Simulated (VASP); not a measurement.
# SrFeO3: accuracy against cost in the smearing and precision settings, part 2 of 4

Aim: find what the smearing and precision settings change for SrFeO3, and what they cost. The series runs use PBEsol. The start is a computed cell from the Materials Project.

VASP 6.6.1; PBEsol, spin-polarised from a ferromagnetic start (one magnetic atom a cell); plane waves and PAW (Sr_sv, Fe, O).

Still holding for the runs below: Oxides and halides of Fe are often magnetic insulators, and a metal at this level, without U or exact exchange, may be an artefact.

Still holding for the runs below: The cell holds one magnetic atom, so no antiferromagnetic order fits into it. Experiment finds antiferromagnetic order in this phase (below 133 K, arxiv:1207.0921), so this ferromagnetic run describes another state. The k-mesh is coarse for a metal.

So far. Step 5 (Smearing: ISMEAR = -1, SIGMA = 0.2): Against the run before the energy at zero width moves by -0.56 meV an atom and the pressure by +0.24 GPa, after 16 cycles in 30 s. The entropy term T·S comes to 46.46 meV an atom in size.

## Step 6: Smearing: ISMEAR = -1, SIGMA = 0.5

Contents of INCAR:

```
SYSTEM = SrFeO3
PREC = Accurate
ENCUT = 520
EDIFF = 1E-06
NELM = 100
ISMEAR = -1
SIGMA = 0.5
LREAL = .FALSE.
ALGO = Normal
GGA = PS
NBANDS = 28
ISPIN = 2
MAGMOM = 0 3 0 0 0
LASPH = .TRUE.
LMAXMIX = 4
LORBIT = 11
LWAVE = .FALSE.
LCHARG = .FALSE.
KPAR = 4
ISIF = 2
```

Contents of POSCAR:

```
SrFeO3
1.0
    3.8288137933      0.0000000000      0.0000000000
    0.0000000000      3.8288137933      0.0000000000
    0.0000000000      0.0000000000      3.8288137933
Sr Fe O
1 1 3
Direct
    0.0000000000      0.0000000000      0.0000000000
    0.5000000000      0.5000000000      0.5000000000
    0.0000000000      0.5000000000      0.5000000000
    0.5000000000      0.0000000000      0.5000000000
    0.5000000000      0.5000000000      0.0000000000
```

Contents of KPOINTS:

```
Automatic mesh
0
Gamma
6 6 6
0 0 0
```

PAW data sets: Sr_sv, Fe and O (PBE family, release 64).

Started as:

```sh
> mpirun -np 4 vasp_std
```

The program printed:

```text
[... set-up lines as in an earlier step ...]
 entering main loop
       N       E                     dE             d eps       ncg     rms          rms(c)
DAV:   1     0.314137445962E+03    0.31414E+03   -0.17917E+04  2240   0.139E+03
DAV:   2    -0.167248753208E+02   -0.33086E+03   -0.30519E+03  2388   0.353E+02
DAV:   3    -0.476357157230E+02   -0.30911E+02   -0.30112E+02  2832   0.119E+02
DAV:   4    -0.486603547926E+02   -0.10246E+01   -0.10185E+01  3432   0.199E+01
[...]
DAV:  16    -0.375949353813E+02   -0.11906E-04   -0.42421E-05  3056   0.142E-01    0.266E-02
DAV:  17    -0.375949336766E+02    0.17047E-05   -0.76579E-06  2640   0.557E-02    0.102E-02
DAV:  18    -0.375949337779E+02   -0.10130E-06   -0.51306E-07  1348   0.148E-02
   1 F= -.37594934E+02 E0= -.36467189E+02  d E =-.225549E+01  mag=     2.1512
```

It took 34 s on 4 MPI ranks of AMD EPYC 7R43, shared host; peak memory 0.69 GiB; 1.8 min of CPU time.

From OUTCAR (step 6):

```text
  Total       -1.2498967     -1.2498967     -1.2498967     -0.0000000     -0.0000000     -0.0000000
  in kB      -35.6773002    -35.6773002    -35.6773002     -0.0000000     -0.0000000     -0.0000000
  external PRESSURE =     -35.6773002 kB  Pullay stress =       0.0000000 kB

  FREE ENERGIE OF THE ION-ELECTRON SYSTEM (eV)
  ---------------------------------------------------
  free  energy   TOTEN  =       -37.5949337779 eV

  energy  without entropy=      -35.3394441995  energy(sigma->0) =      -36.46718899

 magnetization (x)
# of ion       s       p       d       tot
------------------------------------------
    1        0.001   0.002   0.003   0.006
    2        0.009   0.007   1.825   1.840
    3        0.006   0.063   0.000   0.069
    4        0.006   0.063   0.000   0.069
    5        0.006   0.063   0.000   0.069
--------------------------------------------------
tot          0.027   0.199   1.828   2.054

[... 3 parts as in an earlier step ...]

[... 1 further part left out ...]
[key lines of the parts left out:]
E-fermi :   3.8180
```

Against the run before the energy at zero width moves by +39.82 meV an atom and the pressure by +1.24 GPa, after 18 cycles in 34 s. The entropy term T·S comes to 451.10 meV an atom in size.

## Step 7: Smearing: ISMEAR = 2, SIGMA = 0.01

INCAR, as its differences from that of step 6:

```diff
@@ -5,4 +5,4 @@
 NELM = 100
-ISMEAR = -1
-SIGMA = 0.5
+ISMEAR = 2
+SIGMA = 0.01
 LREAL = .FALSE.
```

POSCAR is that of step 6.

KPOINTS is that of step 6.

Started as:

```sh
> mpirun -np 4 vasp_std
```

The program printed:

```text
[... set-up lines as in an earlier step ...]
 entering main loop
       N       E                     dE             d eps       ncg     rms          rms(c)
DAV:   1     0.314757655265E+03    0.31476E+03   -0.17917E+04  2240   0.139E+03
DAV:   2    -0.159026163026E+02   -0.33066E+03   -0.30542E+03  2388   0.353E+02
DAV:   3    -0.467677109989E+02   -0.30865E+02   -0.30139E+02  2832   0.119E+02
DAV:   4    -0.477857972418E+02   -0.10181E+01   -0.10128E+01  3432   0.199E+01
[...]
DAV:  16    -0.366557830931E+02    0.64827E-04   -0.92288E-05  2880   0.231E-01    0.382E-02
DAV:  17    -0.366557834241E+02   -0.33096E-06   -0.11710E-05  3120   0.291E-02    0.307E-02
DAV:  18    -0.366557843307E+02   -0.90660E-06   -0.68605E-07  1292   0.191E-02
   1 F= -.36655784E+02 E0= -.36655793E+02  d E =0.347295E-04  mag=     3.3897
```

The job ended after 33 s (4 MPI ranks; peak memory 0.69 GiB; 1.7 min of CPU time).

Parts of OUTCAR (step 7):

```text
  Total       -1.6621905     -1.6621905     -1.6621905     -0.0000000     -0.0000000     -0.0000000
  in kB      -47.4458957    -47.4458957    -47.4458957     -0.0000000     -0.0000000     -0.0000000
  external PRESSURE =     -47.4458957 kB  Pullay stress =       0.0000000 kB

  FREE ENERGIE OF THE ION-ELECTRON SYSTEM (eV)
  ---------------------------------------------------
  free  energy   TOTEN  =       -36.6557843307 eV

  energy  without entropy=      -36.6558190601  energy(sigma->0) =      -36.65579301

 magnetization (x)
# of ion       s       p       d       tot
------------------------------------------
    1        0.002   0.005   0.005   0.012
    2        0.013   0.011   2.725   2.749
    3        0.010   0.138   0.000   0.148
    4        0.010   0.138   0.000   0.148
    5        0.010   0.138   0.000   0.148
--------------------------------------------------
tot          0.044   0.431   2.730   3.206

[... 3 parts as in an earlier step ...]

[... 1 further part left out ...]
[key lines of the parts left out:]
E-fermi :   3.6636
```

Against the first of the series the energy at zero width moves by -0.01 meV an atom and the pressure by +0.36 GPa, after 18 cycles in 33 s. The entropy term T·S comes to 0.01 meV an atom in size.

## Step 8: Smearing: ISMEAR = 2, SIGMA = 0.05

INCAR, as its differences from that of step 7:

```diff
@@ -6,3 +6,3 @@
 ISMEAR = 2
-SIGMA = 0.01
+SIGMA = 0.05
 LREAL = .FALSE.
```

POSCAR is that of step 7.

KPOINTS is that of step 7.

Started as:

```sh
> mpirun -np 4 vasp_std
```

The program printed:

```text
[... set-up lines as in an earlier step ...]
 entering main loop
       N       E                     dE             d eps       ncg     rms          rms(c)
DAV:   1     0.314757418026E+03    0.31476E+03   -0.17917E+04  2240   0.139E+03
DAV:   2    -0.159029740703E+02   -0.33066E+03   -0.30542E+03  2388   0.353E+02
DAV:   3    -0.467677137817E+02   -0.30865E+02   -0.30140E+02  2832   0.119E+02
DAV:   4    -0.477855096625E+02   -0.10178E+01   -0.10124E+01  3432   0.199E+01
[...]
DAV:  17    -0.366558412211E+02   -0.12398E-04   -0.61203E-05  2760   0.129E-01    0.207E-02
DAV:  18    -0.366558432487E+02   -0.20276E-05   -0.93644E-06  2756   0.397E-02    0.157E-02
DAV:  19    -0.366558430905E+02    0.15827E-06   -0.43315E-07  1380   0.924E-03
   1 F= -.36655843E+02 E0= -.36655923E+02  d E =0.321623E-03  mag=     3.2693
```

Run time: 40 s. Hardware: 4 MPI ranks; peak memory 0.68 GiB; 2.1 min of CPU time.

From OUTCAR (step 8):

```text
  Total       -1.8561556     -1.8561556     -1.8561556     -0.0000000      0.0000000      0.0000000
  in kB      -52.9824742    -52.9824742    -52.9824742     -0.0000000      0.0000000      0.0000000
  external PRESSURE =     -52.9824742 kB  Pullay stress =       0.0000000 kB

  FREE ENERGIE OF THE ION-ELECTRON SYSTEM (eV)
  ---------------------------------------------------
  free  energy   TOTEN  =       -36.6558430905 eV

  energy  without entropy=      -36.6561647132  energy(sigma->0) =      -36.65592350

 magnetization (x)
# of ion       s       p       d       tot
------------------------------------------
    1        0.002   0.005   0.006   0.012
    2        0.013   0.009   2.658   2.680
    3        0.010   0.125   0.000   0.134
    4        0.010   0.125   0.000   0.134
    5        0.010   0.125   0.000   0.134
--------------------------------------------------
tot          0.043   0.387   2.664   3.095

[... 3 parts as in an earlier step ...]

[... 1 further part left out ...]
[key lines of the parts left out:]
E-fermi :   3.6530
```

Against the run before the energy at zero width moves by -0.03 meV an atom and the pressure by -0.55 GPa, after 19 cycles in 40 s. The entropy term T·S comes to 0.06 meV an atom in size.

## Step 9: Smearing: ISMEAR = 2, SIGMA = 0.1

INCAR, as its differences from that of step 8:

```diff
@@ -6,3 +6,3 @@
 ISMEAR = 2
-SIGMA = 0.05
+SIGMA = 0.1
 LREAL = .FALSE.
```

POSCAR is that of step 8.

KPOINTS is that of step 8.

Started as:

```sh
> mpirun -np 4 vasp_std
```

The program printed:

```text
[... set-up lines as in an earlier step ...]
 entering main loop
       N       E                     dE             d eps       ncg     rms          rms(c)
DAV:   1     0.314757296849E+03    0.31476E+03   -0.17917E+04  2240   0.139E+03
DAV:   2    -0.159030068138E+02   -0.33066E+03   -0.30543E+03  2388   0.353E+02
DAV:   3    -0.467682949311E+02   -0.30865E+02   -0.30136E+02  2832   0.119E+02
DAV:   4    -0.477860356866E+02   -0.10177E+01   -0.10124E+01  3432   0.199E+01
[...]
DAV:  15    -0.366565859361E+02   -0.14471E-04   -0.24265E-05  2916   0.332E-02    0.464E-02
DAV:  16    -0.366565876590E+02   -0.17229E-05   -0.32872E-06  2412   0.344E-02    0.320E-02
DAV:  17    -0.366565884148E+02   -0.75584E-06   -0.41954E-06  2540   0.385E-02
   1 F= -.36656588E+02 E0= -.36655882E+02  d E =-.282382E-02  mag=     3.3977
```

It took 31 s on 4 MPI ranks; peak memory 0.67 GiB; 97 s of CPU time.

Parts of OUTCAR (step 9):

```text
  Total       -1.6646351     -1.6646351     -1.6646351      0.0000000      0.0000000     -0.0000000
  in kB      -47.5156725    -47.5156725    -47.5156725      0.0000000      0.0000000     -0.0000000
  external PRESSURE =     -47.5156725 kB  Pullay stress =       0.0000000 kB

  FREE ENERGIE OF THE ION-ELECTRON SYSTEM (eV)
  ---------------------------------------------------
  free  energy   TOTEN  =       -36.6565884148 eV

  energy  without entropy=      -36.6537645943  energy(sigma->0) =      -36.65588246

 magnetization (x)
# of ion       s       p       d       tot
------------------------------------------
    1        0.002   0.005   0.006   0.012
    2        0.013   0.011   2.731   2.755
    3        0.010   0.140   0.000   0.150
    4        0.010   0.140   0.000   0.150
    5        0.010   0.140   0.000   0.150
--------------------------------------------------
tot          0.044   0.435   2.737   3.216

[... 3 parts as in an earlier step ...]

[... 1 further part left out ...]
[key lines of the parts left out:]
E-fermi :   3.6574
```

Against the run before the energy at zero width moves by +0.01 meV an atom and the pressure by +0.55 GPa, after 17 cycles in 31 s. The entropy term T·S comes to 0.56 meV an atom in size.

## Step 10: Smearing: ISMEAR = 2, SIGMA = 0.2

INCAR, as its differences from that of step 9:

```diff
@@ -6,3 +6,3 @@
 ISMEAR = 2
-SIGMA = 0.1
+SIGMA = 0.2
 LREAL = .FALSE.
```

POSCAR is that of step 9.

KPOINTS is that of step 9.

Started as:

```sh
> mpirun -np 4 vasp_std
```

The program printed:

```text
[... set-up lines as in an earlier step ...]
 entering main loop
       N       E                     dE             d eps       ncg     rms          rms(c)
DAV:   1     0.314756735921E+03    0.31476E+03   -0.17917E+04  2240   0.139E+03
DAV:   2    -0.159041458075E+02   -0.33066E+03   -0.30545E+03  2388   0.353E+02
DAV:   3    -0.467707575437E+02   -0.30867E+02   -0.30116E+02  2832   0.119E+02
DAV:   4    -0.477881678541E+02   -0.10174E+01   -0.10120E+01  3432   0.199E+01
[...]
DAV:  14    -0.366588423962E+02   -0.25277E-04   -0.19642E-04  3324   0.218E-01    0.514E-02
DAV:  15    -0.366588404384E+02    0.19579E-05   -0.25247E-05  3152   0.914E-02    0.241E-02
DAV:  16    -0.366588401446E+02    0.29378E-06   -0.35903E-06  2224   0.203E-02
   1 F= -.36658840E+02 E0= -.36657955E+02  d E =-.353875E-02  mag=     3.3842
```

It took 27 s on 4 MPI ranks; peak memory 0.71 GiB; 83 s of CPU time.

OUTCAR, selected parts (step 10):

```text
  Total       -1.7012212     -1.7012212     -1.7012212     -0.0000000      0.0000000     -0.0000000
  in kB      -48.5599962    -48.5599962    -48.5599962     -0.0000000      0.0000000     -0.0000000
  external PRESSURE =     -48.5599962 kB  Pullay stress =       0.0000000 kB

  FREE ENERGIE OF THE ION-ELECTRON SYSTEM (eV)
  ---------------------------------------------------
  free  energy   TOTEN  =       -36.6588401446 eV

  energy  without entropy=      -36.6553013949  energy(sigma->0) =      -36.65795546

 magnetization (x)
# of ion       s       p       d       tot
------------------------------------------
    1        0.002   0.005   0.006   0.012
    2        0.013   0.011   2.722   2.745
    3        0.010   0.139   0.000   0.149
    4        0.010   0.139   0.000   0.149
    5        0.010   0.139   0.000   0.149
--------------------------------------------------
tot          0.044   0.432   2.728   3.203

[... 3 parts as in an earlier step ...]

[... 1 further part left out ...]
[key lines of the parts left out:]
E-fermi :   3.6728
```

Against the run before the energy at zero width moves by -0.41 meV an atom and the pressure by -0.10 GPa, after 16 cycles in 27 s. The entropy term T·S comes to 0.71 meV an atom in size.

## Step 11: Smearing: ISMEAR = 2, SIGMA = 0.5

INCAR, as its differences from that of step 10:

```diff
@@ -6,3 +6,3 @@
 ISMEAR = 2
-SIGMA = 0.2
+SIGMA = 0.5
 LREAL = .FALSE.
```

POSCAR is that of step 10.

KPOINTS is that of step 10.

Started as:

```sh
> mpirun -np 4 vasp_std
```

The program printed:

```text
[... set-up lines as in an earlier step ...]
 entering main loop
       N       E                     dE             d eps       ncg     rms          rms(c)
DAV:   1     0.314758825985E+03    0.31476E+03   -0.17917E+04  2240   0.139E+03
DAV:   2    -0.159045465316E+02   -0.33066E+03   -0.30545E+03  2388   0.353E+02
DAV:   3    -0.467800247557E+02   -0.30875E+02   -0.30107E+02  2832   0.119E+02
DAV:   4    -0.477965933171E+02   -0.10166E+01   -0.10112E+01  3432   0.198E+01
[...]
DAV:  14    -0.366759002771E+02   -0.32383E-04   -0.90635E-05  3260   0.749E-02    0.708E-02
DAV:  15    -0.366758901097E+02    0.10167E-04   -0.13528E-05  3064   0.821E-02    0.375E-02
DAV:  16    -0.366758892787E+02    0.83101E-06   -0.85088E-06  3148   0.471E-02
   1 F= -.36675889E+02 E0= -.36667459E+02  d E =-.337221E-01  mag=     3.2956
```

Elapsed: 27 s, on 4 MPI ranks; peak memory 0.68 GiB.

OUTCAR, selected parts (step 11):

```text
  Total       -1.8005706     -1.8005706     -1.8005706      0.0000000      0.0000000     -0.0000000
  in kB      -51.3958435    -51.3958435    -51.3958435      0.0000000      0.0000000     -0.0000000
  external PRESSURE =     -51.3958435 kB  Pullay stress =       0.0000000 kB

  FREE ENERGIE OF THE ION-ELECTRON SYSTEM (eV)
  ---------------------------------------------------
  free  energy   TOTEN  =       -36.6758892787 eV

  energy  without entropy=      -36.6421671803  energy(sigma->0) =      -36.66745875

 magnetization (x)
# of ion       s       p       d       tot
------------------------------------------
    1        0.002   0.005   0.006   0.012
    2        0.013   0.009   2.673   2.695
    3        0.010   0.128   0.000   0.138
    4        0.010   0.128   0.000   0.138
    5        0.010   0.128   0.000   0.138
--------------------------------------------------
tot          0.043   0.399   2.679   3.122

[... 3 parts as in an earlier step ...]

[... 1 further part left out ...]
[key lines of the parts left out:]
E-fermi :   3.6802
```

Against the run before the energy at zero width moves by -1.90 meV an atom and the pressure by -0.28 GPa, after 16 cycles in 27 s. The entropy term T·S comes to 6.74 meV an atom in size.

## Step 12: Smearing: ISMEAR = -5

INCAR, as its differences from that of step 11:

```diff
@@ -5,4 +5,4 @@
 NELM = 100
-ISMEAR = 2
-SIGMA = 0.5
+ISMEAR = -5
+SIGMA = 0.05
 LREAL = .FALSE.
```

POSCAR is that of step 11.

KPOINTS is that of step 11.

Started as:

```sh
> mpirun -np 4 vasp_std
```

The program printed:

```text
[... set-up lines as in an earlier step ...]
 entering main loop
       N       E                     dE             d eps       ncg     rms          rms(c)
DAV:   1     0.314760633772E+03    0.31476E+03   -0.17917E+04  2240   0.139E+03
DAV:   2    -0.159085994457E+02   -0.33067E+03   -0.30572E+03  2388   0.353E+02
DAV:   3    -0.467738152103E+02   -0.30865E+02   -0.30132E+02  2832   0.119E+02
DAV:   4    -0.477903780222E+02   -0.10166E+01   -0.10108E+01  3432   0.198E+01
[...]
DAV:  16    -0.366773334967E+02   -0.25734E-04   -0.18159E-05  3240   0.739E-02    0.458E-02
DAV:  17    -0.366773422650E+02   -0.87684E-05   -0.21450E-06  1856   0.204E-02    0.320E-02
DAV:  18    -0.366773418496E+02    0.41547E-06   -0.30639E-06  2108   0.409E-02
   1 F= -.36677342E+02 E0= -.36677342E+02  d E =0.000000E+00  mag=     3.5024
 -----------------------------------------------------------------------------
|                                                                             |
|           W    W    AA    RRRRR   N    N  II  N    N   GGGG   !!!           |
|           W    W   A  A   R    R  NN   N  II  NN   N  G    G  !!!           |
|           W    W  A    A  R    R  N N  N  II  N N  N  G       !!!           |
|           W WW W  AAAAAA  RRRRR   N  N N  II  N  N N  G  GGG   !            |
|           WW  WW  A    A  R   R   N   NN  II  N   NN  G    G                |
|           W    W  A    A  R    R  N    N  II  N    N   GGGG   !!!           |
|                                                                             |
|     Tetrahedron method does not include variations of the Fermi             |
|     occupations, so forces and stress will be inaccurate. We suggest        |
|     using a different smearing scheme ISMEAR = 1 or 2 for metals in         |
|     relaxations.                                                            |
|                                                                             |
 -----------------------------------------------------------------------------
```

It took 30 s on 4 MPI ranks; peak memory 0.69 GiB.

From OUTCAR (step 12):

```text
  Total       -1.5207017     -1.5207017     -1.5207017     -0.0000000     -0.0000000      0.0000000
  in kB      -43.4072096    -43.4072096    -43.4072096     -0.0000000     -0.0000000      0.0000000
  external PRESSURE =     -43.4072096 kB  Pullay stress =       0.0000000 kB

  FREE ENERGIE OF THE ION-ELECTRON SYSTEM (eV)
  ---------------------------------------------------
  free  energy   TOTEN  =       -36.6773418496 eV

  energy  without entropy=      -36.6773418496  energy(sigma->0) =      -36.67734185

 magnetization (x)
# of ion       s       p       d       tot
------------------------------------------
    1        0.001   0.005   0.006   0.012
    2        0.014   0.013   2.794   2.821
    3        0.011   0.150   0.000   0.160
    4        0.011   0.150   0.000   0.160
    5        0.011   0.150   0.000   0.160
--------------------------------------------------
tot          0.048   0.466   2.800   3.314

[... 3 parts as in an earlier step ...]

[... 1 further part left out ...]
[key lines of the parts left out:]
E-fermi :   3.6867
```

With tetrahedra the forces and stress of a metal are not exact derivatives of the energy.

Against the first of the series the energy at zero width moves by -4.32 meV an atom and the pressure by +0.76 GPa, after 18 cycles in 30 s.

## Step 13: The smearing series as a table

This step: convergence of PBEsol results with the smearing; plane waves and PAW (VASP 6.6.1).

This step runs nothing: it gathers the runs above.

One cell and one 6×6×6 mesh. Free energy against width, by row:

| Fermi-Dirac width σ (eV) | free energy less that at the narrowest width (meV/atom) |
| --- | --- |
| 0.01 | 0 |
| 0.05 | -2.45 |
| 0.1 | -7.8 |
| 0.2 | -25.2 |
| 0.5 | -187.7 |

Differences are taken from the run with ISMEAR = -1, SIGMA = 0.01. Results of the series, by row:

| setting | status | energy less the reference (meV/atom) | pressure (GPa) | moment (μB) | SCF cycles | wall time (s) |
| --- | --- | --- | --- | --- | --- | --- |
| ISMEAR = -1, SIGMA = 0.01 | converged | 0 | -5.103 | 3.307 | 20 | 34 |
| ISMEAR = -1, SIGMA = 0.05 | converged | -0.5099 | -4.961 | 3.353 | 16 | 32 |
| ISMEAR = -1, SIGMA = 0.1 | converged | -1.561 | -5.047 | 3.312 | 16 | 30 |
| ISMEAR = -1, SIGMA = 0.2 | converged | -2.118 | -4.812 | 3.266 | 16 | 30 |
| ISMEAR = -1, SIGMA = 0.5 | converged | 37.71 | -3.568 | 2.151 | 18 | 34 |
| ISMEAR = 2, SIGMA = 0.01 | converged | -0.01419 | -4.745 | 3.39 | 18 | 33 |
| ISMEAR = 2, SIGMA = 0.05 | converged | -0.04029 | -5.298 | 3.269 | 19 | 40 |
| ISMEAR = 2, SIGMA = 0.1 | converged | -0.03208 | -4.752 | 3.398 | 17 | 31 |
| ISMEAR = 2, SIGMA = 0.2 | converged | -0.4467 | -4.856 | 3.384 | 16 | 27 |
| ISMEAR = 2, SIGMA = 0.5 | converged | -2.347 | -5.14 | 3.296 | 16 | 27 |
| ISMEAR = -5 | converged | -4.324 | -4.341 | 3.502 | 18 | 30 |

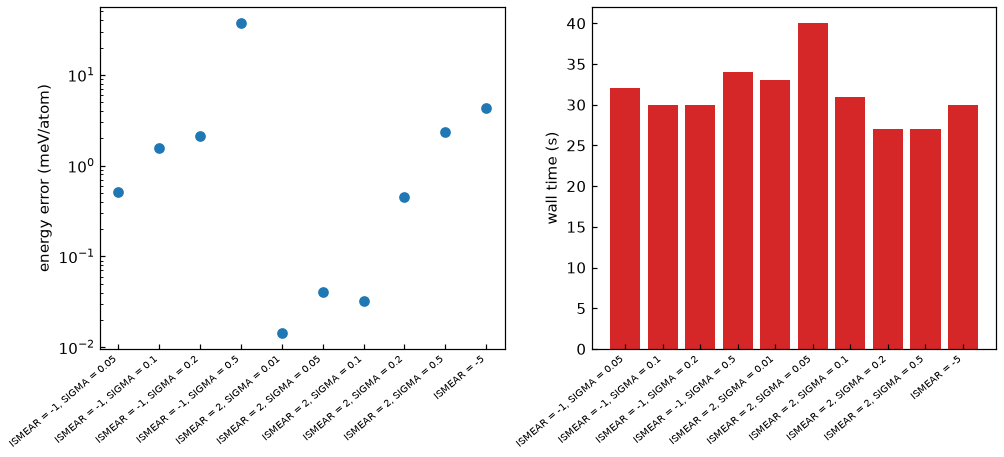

The energy error in size, against the reference run (errors under 0.01 are drawn at 0.01), and the wall time by setting.

[end of part 2 of 4]

[Lines on the potential files, build, host, timing and source positions are cut from VASP's logs without a mark.]

[Logs are printed without paths, hosts, clocks, repeated set-up lines and the standing remarks that a program may print on its own settings, such as how far it seeks lower states.]

[Hosts, paths, dates, database ids (printed as entryN), source tags and the programs' standing remarks are cut or masked in the printed files.]

[A measured line is paired with the nearest computed mode of its activity, which favours agreement.]

[In band tables of VASP the shares of atoms and orbitals are scaled to a sum of 1 inside the atoms' spheres.]
